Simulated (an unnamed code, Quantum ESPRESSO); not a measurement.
# Lattice dynamics of BP (F-43m) in two programs

Aim: the phonon dispersion of BP (F-43m), checked by a second program.

Method: DFT LDA, scalar-relativistic, plane waves, GBRV ultrasoft pseudopotentials, in Quantum ESPRESSO 7.5.

The experiments to compare with:

For BP, zinc blende (metal-flux-grown single crystal, 100 K), “Thermal expansion coefficients of high thermal conducting BAs and BP materials” (2019, arxiv:1906.04101) gives, by single-crystal XRD (Mo K-alpha): lattice constant a (cubic a at 100 K) 4.5383 ± 0.0008 Å.

“Boron phosphide under pressure: in situ study by Raman scattering and X-ray diffraction” (2015, arxiv:1505.05714) reports for BP, zinc blende, by Raman scattering, 514.5 nm, backscattering (synthetic BP; powder or crystal not specified, 300 K): Raman mode (TO at Gamma (T2), ambient spectrum) 794 cm⁻¹ [very weak band; the pressure fit in the same paper quotes about 797 cm-1].

This is a report of a sequence of runs, with most program output left out.

**1. Set-up**

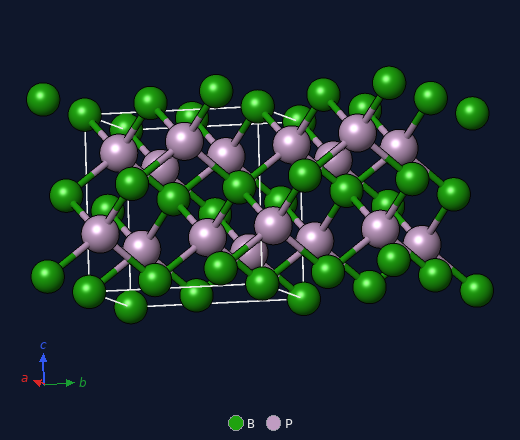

The starting structure, seen from a free direction (boron green, phosphorus pink). 2×2×1 cells are drawn. This picture shows the conventional cell, with its axes. Bonds to atoms that aren't drawn are left out. Some periodic images of atoms are drawn too.

**2. A first look**

Before anything dear is run, a loose run with smearing shows whether this is a metal and how far the cell is from rest.

Contents of probe.in:

```
 &control
    calculation='scf',
    prefix='x',
    outdir='./tmp',
    pseudo_dir='./pseudo',
    tprnfor=.true.,
    tstress=.true.,
    verbosity='high',
 /
 &system
    ibrav=2,
    celldm(1)=8.57557715,
    nat=2,
    ntyp=2,
    ecutwfc=40.0,
    ecutrho=240.0,
    occupations='smearing',
    smearing='gaussian',
    degauss=0.01,
 /
 &electrons
    conv_thr=1.0d-07,
    mixing_beta=0.7,
    electron_maxstep=100,
 /
ATOMIC_SPECIES
 B      10.8100  B.upf
 P      30.9738  P.upf
ATOMIC_POSITIONS crystal
 B      0.000000000   0.000000000   0.000000000
 P      0.250000000   0.250000000   0.250000000
K_POINTS automatic
 6 6 6 0 0 0
```

Command:

```sh
> OMP_NUM_THREADS=1 mpirun -n 2 pw.x -nk 2 -in probe.in > probe.out
```

Run time: 2.7 s. Hardware: 2 MPI ranks of Arm Neoverse N1, shared host; 5 s of CPU time.

Numbers from this step:

```yaml
volume_per_atom: 11.68 Å³
pressure: -4.806 GPa
gap_on_the_k_mesh: 1.297 eV
```

A gap of 1.3 eV opens on this mesh, so the crystal is taken as an insulator; the start stands at -4.8 GPa.

**3. Relaxing the cell and atoms**

Frequencies change by per cents with a per cent of volume, so the structure is first brought to rest at this level of theory.

Contents of relax.in:

```
 &control
    calculation='vc-relax',
    prefix='x',
    outdir='./tmp',
    pseudo_dir='./pseudo',
    tprnfor=.true.,
    tstress=.true.,
    forc_conv_thr=2.0d-05,
    etot_conv_thr=1.0d-07,
    nstep=40,
 /
 &system
    ibrav=2,
    celldm(1)=8.57557715,
    nat=2,
    ntyp=2,
    ecutwfc=40.0,
    ecutrho=240.0,
    occupations='fixed',
    nbnd=6,
 /
 &electrons
    conv_thr=1.0d-11,
    mixing_beta=0.7,
    electron_maxstep=100,
 /
 &ions
 /
 &cell
    press_conv_thr=0.1,
 /
ATOMIC_SPECIES
 B      10.8100  B.upf
 P      30.9738  P.upf
ATOMIC_POSITIONS crystal
 B      0.000000000   0.000000000   0.000000000
 P      0.250000000   0.250000000   0.250000000
K_POINTS automatic
 8 8 8 0 0 0
```

Command:

```sh
> OMP_NUM_THREADS=1 mpirun -n 2 pw.x -nk 2 -in relax.in > relax.out
```

Elapsed: 15 s, on 2 MPI ranks.

Relaxation path:

| step | energy less that of the first step (eV) | largest force (eV/Å) | pressure (GPa) | volume (Å³) |
| --- | --- | --- | --- | --- |
| 1 | 0.0000 | 0.0000 | -4.92 | 23.36 |
| 2 | -0.0105 | 0.0000 | -0.78 | 22.78 |
| 3 | -0.0107 | 0.0000 | 0.03 | 22.68 |
| 4 | -0.0107 | 0.0000 | 0.00 | 22.68 |
| 5 | -0.0106 | 0.0000 | -0.01 | 22.68 |

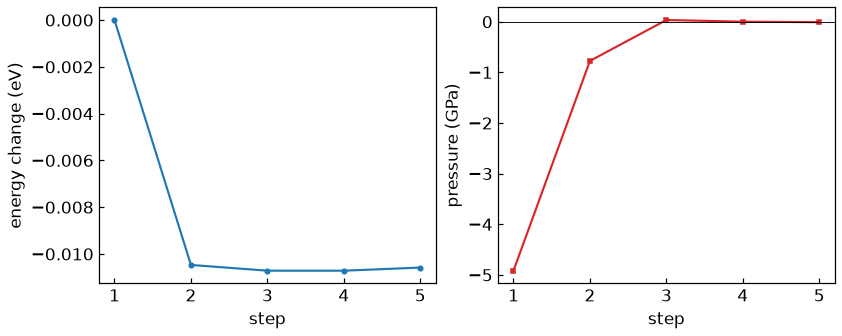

Energy and pressure along the relaxation.

| conventional cell, symmetrised | before | after | change |
| --- | --- | --- | --- |
| a (Å) | 4.538 | 4.493 | -1.0 % |
| b (Å) | 4.538 | 4.493 | -1.0 % |
| c (Å) | 4.538 | 4.493 | -1.0 % |
| volume (Å³/atom) | 11.68 | 11.34 | -2.9 % |

The relaxed structure:

```xyz
2
Lattice="-2.2467 0.0000 2.2467 0.0000 2.2467 2.2467 -2.2467 2.2467 0.0000" Properties=species:S:1:pos:R:3 pbc="T T T"
B     0.0000    0.0000    0.0000
P    -1.1234    1.1234    1.1234
```

The last row of the table of steps is pw.x's closing run on a basis chosen anew for the final cell, so its energy can jump.

Read from the output:

```yaml
volume_per_atom: 11.34 Å³
pressure: -0.01 GPa
gap_on_the_k_mesh: 1.184 eV
```

The volume changes by -2.9 % from the cell with which this run began.

**4. Self-consistent run for the response**

The response is built on this ground state, so it is converged far tighter than an energy would need. With a gap, occupations are fixed, which also allows the response to an electric field.

Contents of scf.in:

```
 &control
    calculation='scf',
    prefix='x',
    outdir='./tmp',
    pseudo_dir='./pseudo',
    tprnfor=.true.,
    tstress=.true.,
 /
 &system
    ibrav=2,
    celldm(1)=8.49129658,
    nat=2,
    ntyp=2,
    ecutwfc=40.0,
    ecutrho=240.0,
    occupations='fixed',
    nbnd=6,
 /
 &electrons
    conv_thr=1.0d-12,
    mixing_beta=0.7,
    electron_maxstep=100,
 /
ATOMIC_SPECIES
 B      10.8100  B.upf
 P      30.9738  P.upf
ATOMIC_POSITIONS crystal
 B      0.000000000   0.000000000   0.000000000
 P      0.250000000   0.250000000   0.250000000
K_POINTS automatic
 8 8 8 0 0 0
```

Command:

```sh
> OMP_NUM_THREADS=1 mpirun -n 2 pw.x -nk 2 -in scf.in > scf.out
```

The job ended after 4.8 s (2 MPI ranks).

The cell stands at -0.01 GPa, close enough for phonons.

**5. Phonons on a q mesh**

Linear response treats each wavevector in the unit cell, with no supercell; the 4×4×4 mesh fixes the range of the force constants to be had.

Contents of ph.in:

```
phonons
 &inputph
    prefix='x',
    outdir='./tmp',
    fildyn='x.dyn',
    tr2_ph=1.0d-18,
    epsil=.true.,
    ldisp=.true.,
    nq1=4,
    nq2=4,
    nq3=4,
 /
```

Command:

```sh
> OMP_NUM_THREADS=1 mpirun -n 2 ph.x -nk 2 -in ph.in > ph.out
```

Elapsed: 19 min, on 2 MPI ranks.

This step gave:

```
miss of the charge sum rule                                        : 0.07220 e
largest acoustic frequency at the zone centre before the sum rule  : -5.22 cm⁻¹
highest optical zone-centre mode (no LO-TO term)                   : 820.6 cm⁻¹
lowest optical zone-centre mode                                    : 820.6 cm⁻¹
mean high-frequency dielectric constant                            : 9.520
largest Born charge in size (third of the trace)                   : 0.6593 e
lowest mode on the q mesh (acoustic ones at the zone centre apart) : 177.9 cm⁻¹
```

Frequencies (cm⁻¹) at each irreducible wavevector; negative means imaginary. Frequencies by wavevector:

| q (fractions) | star | mode 1 | mode 2 | mode 3 | mode 4 | mode 5 | mode 6 |
| --- | --- | --- | --- | --- | --- | --- | --- |
| 0 0 0 | 1 | -5.22 | -5.22 | -5.22 | 820.6 | 820.6 | 820.6 |
| 0 0 0.25 | 8 | 177.9 | 177.9 | 351.6 | 794.3 | 794.3 | 809.6 |
| 0 0 -0.5 | 4 | 222.2 | 222.2 | 517.1 | 774.3 | 782 | 782 |
| 0 0.25 0.25 | 6 | 239.7 | 239.7 | 367.6 | 765.1 | 765.1 | 822.9 |
| 0 0.25 -0.5 | 24 | 282.8 | 366.5 | 464.5 | 717.6 | 746 | 804.2 |
| 0 0.25 -0.25 | 12 | 261.5 | 356.8 | 418.2 | 729.4 | 757.8 | 806.1 |
| 0 -0.5 -0.5 | 3 | 310.5 | 310.5 | 536 | 728.6 | 728.6 | 803.2 |
| 0.25 -0.5 -0.25 | 6 | 369.1 | 415.7 | 444 | 683.5 | 728.5 | 800.3 |

Born charge (rows field, columns displacement), before the sum rule (e), principal values of the symmetric part by kind of site:

| atom | atoms with these values | low | middle | high | mean |
| --- | --- | --- | --- | --- | --- |
| B1 | 1 | -0.6593 | -0.6593 | -0.6593 | -0.6593 |
| P2 | 1 | 0.5871 | 0.5871 | 0.5871 | 0.5871 |

In full for B1:

```
-0.6593  0.0000  0.0000
 0.0000 -0.6593  0.0000
 0.0000  0.0000 -0.6593
```

High-frequency dielectric tensor:

```
9.52 0.00 0.00
0.00 9.52 0.00
0.00 0.00 9.52
```

The acoustic modes at Γ come out as far as 5.2 cm⁻¹ from zero, where they should vanish, a small numerical error; the Born charges miss their sum rule by 0.072 e, too much: mesh or cutoff is short for the field response.

**6. Force constants in real space**

The dynamical matrices of the mesh are Fourier-transformed to force constants in real space, after the long-range dipole part is taken out.

Contents of q2r.in:

```
 &input
    fildyn='x.dyn',
    zasr='crystal',
    flfrc='x.fc',
 /
```

Command:

```sh
> q2r.x < q2r.in > q2r.out
```

It took 0.51 s on 1 thread.

**7. Interpolated phonon bands**

From the force constants any wavevector is cheap; points of the mesh come back as solved, but for the sum rule and, in polar crystals, the LO-TO term at Γ; the rest is interpolation.

Contents of matdyn.in:

```
 &input
    asr='crystal',
    flfrc='x.fc',
    flfrq='x.freq',
    flvec='x.modes',
    q_in_band_form=.true.,
    q_in_cryst_coord=.true.,
 /
8
  0.0000000   0.0000000   0.0000000  12  ! GAMMA
 -0.0000000   0.5000000   0.5000000  12  ! X
 -0.0000000   0.6250000   0.3750000   1  ! U
 -0.3750000   0.3750000   0.0000000  12  ! K
  0.0000000   0.0000000   0.0000000  12  ! GAMMA
  0.0000000   0.5000000   0.0000000  12  ! L
 -0.2500000   0.5000000   0.2500000  12  ! W
 -0.0000000   0.5000000   0.5000000   1  ! X
```

Command:

```sh
> matdyn.x -in matdyn.in > matdyn.out
```

Elapsed: 0.52 s, on 1 thread.

Read from the output:

```yaml
lowest_frequency_on_the_path: 0 cm⁻¹
```

Matdyn.x, sum rule crystal. The phonon branches at the labelled points (cm⁻¹):

| point | branch 1 | branch 2 | branch 3 | branch 4 | branch 5 | branch 6 |
| --- | --- | --- | --- | --- | --- | --- |
| Γ | 0 | 0 | 0 | 821 | 821 | 827 |
| X | 310 | 310 | 536 | 729 | 729 | 803 |
| U | 308 | 404 | 479 | 692 | 733 | 807 |
| jump to K | 308 | 404 | 479 | 692 | 733 | 807 |
| Γ | 0 | 0 | 0 | 821 | 821 | 827 |
| L | 222 | 222 | 517 | 774 | 782 | 782 |
| W | 369 | 416 | 444 | 684 | 728 | 800 |
| X | 310 | 310 | 536 | 729 | 729 | 803 |

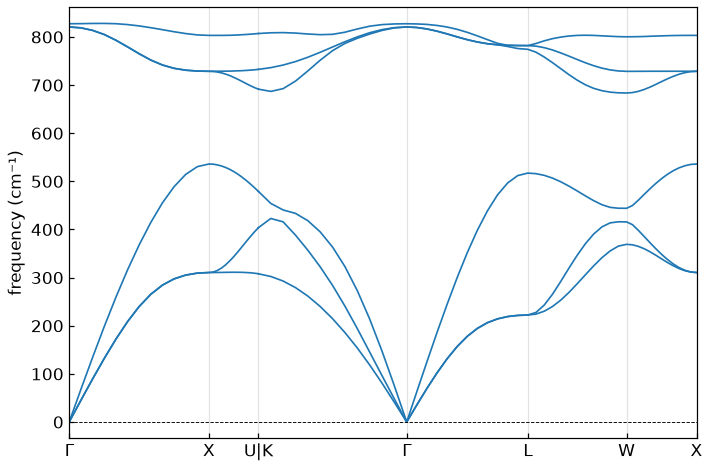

Phonon branches along the path.

All branches are real along the path.

**8. Density of states**

Sums over the zone need many more wavevectors than were solved, so the interpolation is sampled on a dense mesh.

Contents of matdyn.in:

```
 &input
    asr='crystal',
    flfrc='x.fc',
    dos=.true.,
    fldos='x.dos',
    nk1=17,
    nk2=17,
    nk3=17,
    deltaE=1.0,
 /
```

Command:

```sh
> matdyn.x -in matdyn.in > matdyn.out
```

Wall time 16 s (1 thread).

Read from the output:

```
share of modes beyond 3i cm⁻¹ on the dense interpolated mesh : 0
zero-point energy per atom                                   : 102.7 meV
heat capacity at 300 K                                       : 14.49 J/(mol atoms K)
vibrational entropy at 300 K                                 : 9.893 J/(mol atoms K)
```

The phonon density of states has structure finer than the step of the table below, so its rows give means over 50 cm⁻¹, whole bins alone (the curve runs from 0 to 825 cm⁻¹). Peaks (cm⁻¹: height): total 310.0: 0.0169, 735.0: 0.0312, 805.0: 0.117; B 735.0: 0.0257, 805.0: 0.103; P 310.0: 0.0137, 465.0: 0.0136, 735.0: 0.00546, 805.0: 0.0139.

Tetrahedra. Table of phonon density of states by wavenumber; means over each step; values in 1/cm⁻¹/cell:

| wavenumber (cm⁻¹) | total | B | P |
| --- | --- | --- | --- |
| 50 | 1.1e-4 | 2.9e-5 | 8.0e-5 |
| 100 | 5.7e-4 | 1.4e-4 | 4.3e-4 |
| 150 | 0.00154 | 3.7e-4 | 0.00116 |
| 200 | 0.00418 | 9.7e-4 | 0.00320 |
| 250 | 0.00999 | 0.00217 | 0.00783 |
| 300 | 0.0134 | 0.00254 | 0.0108 |
| 350 | 0.00908 | 0.00146 | 0.00762 |
| 400 | 0.00659 | 9.1e-4 | 0.00568 |
| 450 | 0.00979 | 6.6e-4 | 0.00912 |
| 500 | 0.00473 | 1.7e-4 | 0.00456 |
| 550 | 9.5e-5 | 5.0e-7 | 9.4e-5 |
| 600 | 0 | 0 | 0 |
| 650 | 0 | 0 | 0 |
| 700 | 0.00876 | 0.00816 | 6.0e-4 |
| 750 | 0.0239 | 0.0195 | 0.00448 |
| 800 | 0.0269 | 0.0227 | 0.00428 |

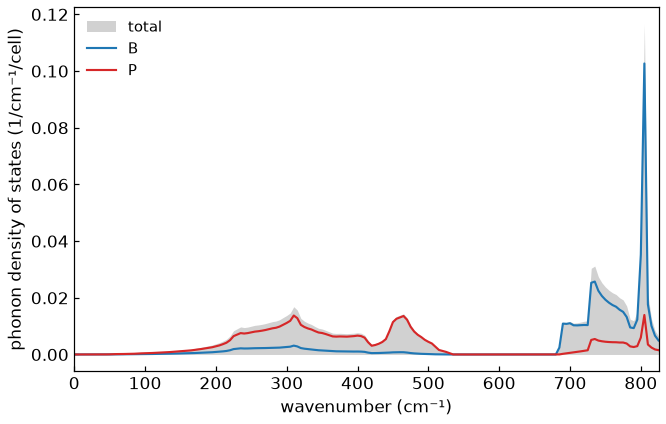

Phonon density of states against wavenumber.

Harmonic thermodynamic functions per atom, summed over the density of states scaled to three modes an atom; melting is ignored. Thermodynamic functions:

| T (K) | F_vib (meV/atom) | S (J/mol-atom/K) | C_V (J/mol-atom/K) |
| --- | --- | --- | --- |
| 0 | 102.7 | 0 | 0 |
| 50 | 102.7 | 0.099 | 0.373 |
| 100 | 102.4 | 1.034 | 2.928 |
| 200 | 99.39 | 5.066 | 9.361 |
| 300 | 91.65 | 9.893 | 14.49 |
| 400 | 78.94 | 14.56 | 17.84 |
| 500 | 61.63 | 18.78 | 19.92 |
| 600 | 40.18 | 22.54 | 21.25 |
| 700 | 15.05 | 25.88 | 22.13 |
| 800 | -13.35 | 28.88 | 22.74 |
| 900 | -44.71 | 31.59 | 23.17 |
| 1000 | -78.74 | 34.04 | 23.49 |

At 300 K the heat capacity has reached 58 % of the Dulong-Petit value.

**9. Modes with the sum rule**

A rigid shift of the crystal must cost nothing, but grids and finite bases break this; the acoustic sum rule is imposed before the matrix is diagonalised again. With Born charges the intensities follow, and the static dielectric tensor.

Contents of dynmat.in:

```
 &input
    fildyn='x.dyn1',
    asr='simple',
    fileig='dynmat.eig',
    lperm=.true.,
 /
```

Command:

```sh
> dynmat.x -in dynmat.in > dynmat.out
```

Elapsed: 0.49 s, on 1 thread.

Numbers from this step:

- highest optical zone-centre mode (no LO-TO term): 820.7 cm⁻¹
- lowest optical zone-centre mode: 820.7 cm⁻¹
- mean static dielectric constant: 9.676

Unit eigenvectors of the mass-weighted matrix after the sum rule; no LO-TO term. Modes at Γ, with each element's share of the kinetic energy:

| mode | frequency (cm⁻¹) | symmetry | B % | P % |
| --- | --- | --- | --- | --- |
| 1 | 0.0 | acoustic | 26 | 74 |
| 2 | 0.0 | acoustic | 26 | 74 |
| 3 | 0.0 | acoustic | 26 | 74 |
| 4 | 820.7 | T2 | 74 | 26 |
| 5 | 820.7 | T2 | 74 | 26 |
| 6 | 820.7 | T2 | 74 | 26 |

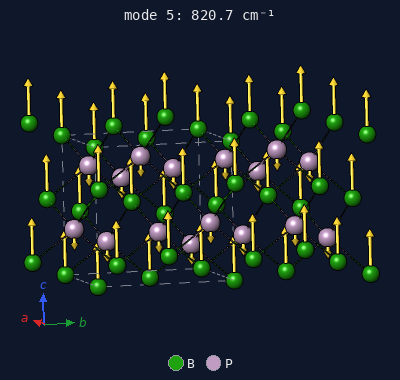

Displacement patterns of mode 5 at Γ; arrows are exaggerated. Bonds to atoms that aren't drawn are left out. 2×2×1 conventional cells are drawn. Some periodic images of atoms are drawn too.

Degenerate modes summed, no LO-TO term. Infrared lines, with heights relative to the strongest:

| position (cm⁻¹) | lines merged | label | IR intensity, relative |
| --- | --- | --- | --- |
| 821 | 3 | T2 | 100 |

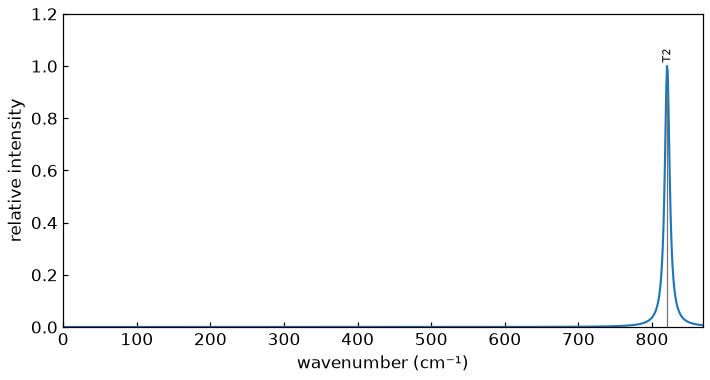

The infrared spectrum, broadened with Lorentzians of width 8 cm⁻¹; bars mark the lines.

Static dielectric tensor (ions relaxed, fixed cell):

```
9.68 0.00 0.00
0.00 9.68 0.00
0.00 0.00 9.68
```

The rule moves no optical mode by more than 0.1 cm⁻¹.

**10. Sum rules set otherwise: a sum rule for molecules or wires on a crystal**

This rule also removes rotations, which suits wires and not a crystal; it is tried to see the harm.

Contents of dynmat.in:

```
 &input
    fildyn='x.dyn1',
    asr='one-dim',
    fileig='dynmat.eig',
    lperm=.true.,
 /
```

Command:

```sh
> dynmat.x -in dynmat.in > dynmat.out
```

The job ended after 0.49 s (1 thread).

The program raised no error, yet the settings are not those of a careful run.

The fault: a sum rule for molecules or wires on a crystal; 1 optical mode is projected out to zero frequency, as if it were a rotation.

For a crystal the rule has to be 'simple' or 'crystal'.

Zone-centre frequencies as printed; negative means imaginary. Modes:

| mode | frequency (cm⁻¹) |
| --- | --- |
| 1 | 0 |
| 2 | 0 |
| 3 | 0 |
| 4 | 0 |
| 5 | 820.7 |
| 6 | 820.7 |

**11. Sum rules set otherwise (asr crystal)**

The rule can be imposed in more than one way; the choices should agree where the raw error is small.

Contents of dynmat.in:

```
 &input
    fildyn='x.dyn1',
    asr='crystal',
    fileig='dynmat.eig',
    lperm=.true.,
 /
```

Command:

```sh
> dynmat.x -in dynmat.in > dynmat.out
```

The job ended after 0.49 s (1 thread).

Zone-centre frequencies as printed; negative means imaginary. Modes:

| mode | frequency (cm⁻¹) |
| --- | --- |
| 1 | 0 |
| 2 | 0 |
| 3 | 0 |
| 4 | 820.7 |
| 5 | 820.7 |
| 6 | 820.7 |

Against the first rule no mode moves by more than 0.1 cm⁻¹.

**12. Modes along a direction of q (1 0 0)**

A longitudinal polar mode sets up a macroscopic field that stiffens it; the term hangs on the direction from which q goes to zero.

Contents of dynmat.in:

```
 &input
    fildyn='x.dyn1',
    asr='simple',
    fileig='dynmat.eig',
    q(1)=1.0,
    q(2)=0.0,
    q(3)=0.0,
 /
```

Command:

```sh
> dynmat.x -in dynmat.in > dynmat.out
```

Wall time 0.48 s (1 thread).

This step gave:

```
highest mode moved by the LO-TO term : 827.4 cm⁻¹
```

Zone-centre frequencies as printed; negative means imaginary. Modes:

| mode | frequency (cm⁻¹) |
| --- | --- |
| 1 | 0 |
| 2 | 0 |
| 3 | 0 |
| 4 | 820.7 |
| 5 | 820.7 |
| 6 | 827.4 |

The field moves one mode, from 821 to 827 cm⁻¹; the others stay.

**13. The dispersion under another sum rule (asr no)**

The sum rule corrects the force constants themselves, so it can shift branches at any wavevector, low ones most.

Contents of matdyn.in:

```
 &input
    asr='no',
    flfrc='x.fc',
    flfrq='x.freq',
    flvec='x.modes',
    q_in_band_form=.true.,
    q_in_cryst_coord=.true.,
 /
8
  0.0000000   0.0000000   0.0000000   8  ! GAMMA
 -0.0000000   0.5000000   0.5000000   8  ! X
 -0.0000000   0.6250000   0.3750000   1  ! U
 -0.3750000   0.3750000   0.0000000   8  ! K
  0.0000000   0.0000000   0.0000000   8  ! GAMMA
  0.0000000   0.5000000   0.0000000   8  ! L
 -0.2500000   0.5000000   0.2500000   8  ! W
 -0.0000000   0.5000000   0.5000000   1  ! X
```

Command:

```sh
> matdyn.x -in matdyn.in > matdyn.out
```

It took 0.51 s on 1 thread.

Numbers from this step:

* lowest frequency on the path: -5.223 cm⁻¹

Matdyn.x, sum rule no. The phonon branches at the labelled points (cm⁻¹):

| point | branch 1 | branch 2 | branch 3 | branch 4 | branch 5 | branch 6 |
| --- | --- | --- | --- | --- | --- | --- |
| Γ | -5 | -5 | -5 | 821 | 821 | 827 |
| X | 310 | 310 | 536 | 729 | 729 | 803 |
| U | 308 | 404 | 479 | 692 | 733 | 807 |
| jump to K | 308 | 404 | 479 | 692 | 733 | 807 |
| Γ | -5 | -5 | -5 | 821 | 821 | 827 |
| L | 222 | 222 | 517 | 774 | 782 | 782 |
| W | 369 | 416 | 444 | 684 | 728 | 800 |
| X | 310 | 310 | 536 | 729 | 729 | 803 |

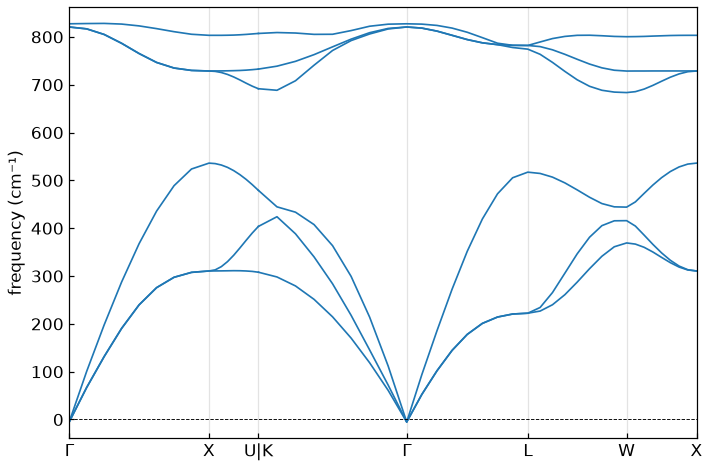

Phonon branches along the path.

At the labelled points the branches move by no more than 5.3 cm⁻¹.

(Part 1 of 2 ends here.)

[Host names and launcher messages were left out of these logs when they were recorded.]

[Logs are printed without paths, hosts, clocks, repeated set-up lines and the standing remarks that a program may print on its own settings, such as how far it seeks lower states.]

[Hosts, paths, dates, database ids (printed as entryN), source tags and the programs' standing remarks are cut or masked in the printed files.]
